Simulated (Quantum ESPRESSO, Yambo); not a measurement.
A series of runs on KBr (Fm-3m).

Symmetry: Fm-3m, No. 225, cubic system. The conventional cell has a = 6.600 Å, b = 6.600 Å, c = 6.600 Å, α = 90.00°, β = 90.00°, γ = 90.00°. Nearest to K lie 6 Br at 3.30 Å. Nearest to Br lie 6 K at 3.30 Å. Farther neighbours and most contacts between anions are not listed.

```xyz
2
Lattice="0.0000 3.3000 3.3000 3.3000 0.0000 3.3000 3.3000 3.3000 0.0000" Properties=species:S:1:pos:R:3 pbc="T T T"
K     0.0000    0.0000    0.0000
Br    3.3000    3.3000    3.3000
```

The cell and positions come from the Crystallography Open Database and are kept as given unless a step says otherwise.

G0W0 on PBE (4×4×4 mesh, Godby-Needs plasmon pole) with the bands raised and the other setting held. Program: Yambo 5.3.0.

```csv
run,1000 / bands,G0W0 gap (eV)
"474 bands, screening to 197.3 eV",2.11,7.781
"343 bands, screening to 197.3 eV",2.915,7.771
"227 bands, screening to 197.3 eV",4.405,7.739
"70 bands, screening to 197.3 eV",14.29,7.573
"39 bands, screening to 197.3 eV",25.64,7.550
```

Question: Fit the values against 1000 / bands by a straight line and predict the withheld run, 129 bands, screening to 197.3 eV (1000 / bands = 7.752). How good is the prediction?

Least squares: the means are x = 9.871 and y = 7.683 eV; Σ(x − x̄)(y − ȳ) = -4.262 and Σ(x − x̄)² = 406.7, so the slope is -0.01048.

G0W0: 7.786 −0.01048 x eV, with an r.m.s. residual of 0.033 eV. It predicts 7.705 eV; the run gave 7.669 eV, a miss of −0.036 eV, 16 % of the range of the series. The form holds roughly.

With all rows in place the slope between neighbours lies between -0.02119 and -0.002059, so the series is no line and its intercept is not to be trusted; the two rows nearest to it give 7.806 eV.

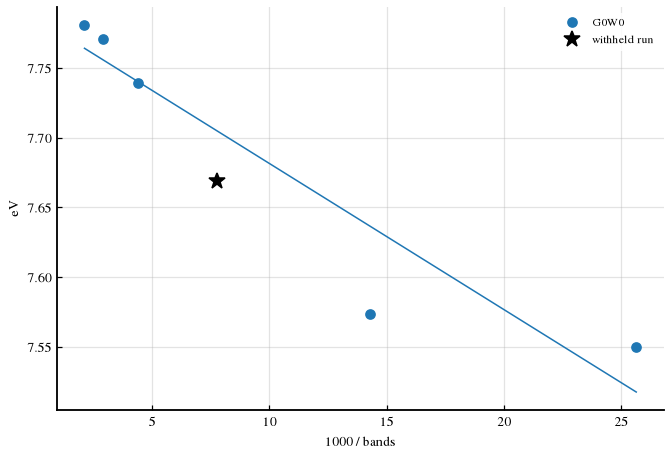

The fit and the withheld run.

Bands and cutoff are coupled, so one setting never gives the basis limit.

Limits: not at the basis limit; no spin-orbit coupling.

Measured cost of this study's runs, whether or not they are used above (PBE, KBr, 2 atoms, cutoff 76 Ry), all on 4 MPI ranks of Arm Neoverse V1, shared host:

| program | run | k-mesh | bands | wall time |
| --- | --- | --- | --- | --- |
| Quantum ESPRESSO's pw.x | SCF | 6×6×6 | – | 10 s |
| Quantum ESPRESSO's pw.x | states at fixed density | 4×4×4 | 474 | 93 s |

Each time is that of one step. Some steps read the files of earlier runs, which need not all be listed here.

[Paths, hosts, dates, memory and timing lines, banners, echoed tables and standing remarks are left out of the program output.]

[Logs are printed without paths, hosts, clocks, repeated set-up lines and the standing remarks that a program may print on its own settings, such as how far it seeks lower states.]

[Runs of the session that timed out or met a known fault of the program may be left out.]

[Hosts, paths, dates, database ids (printed as entryN), source tags and the programs' standing remarks are cut or masked in the printed files.]

[This study's Quantum ESPRESSO runs used version 7.5.]
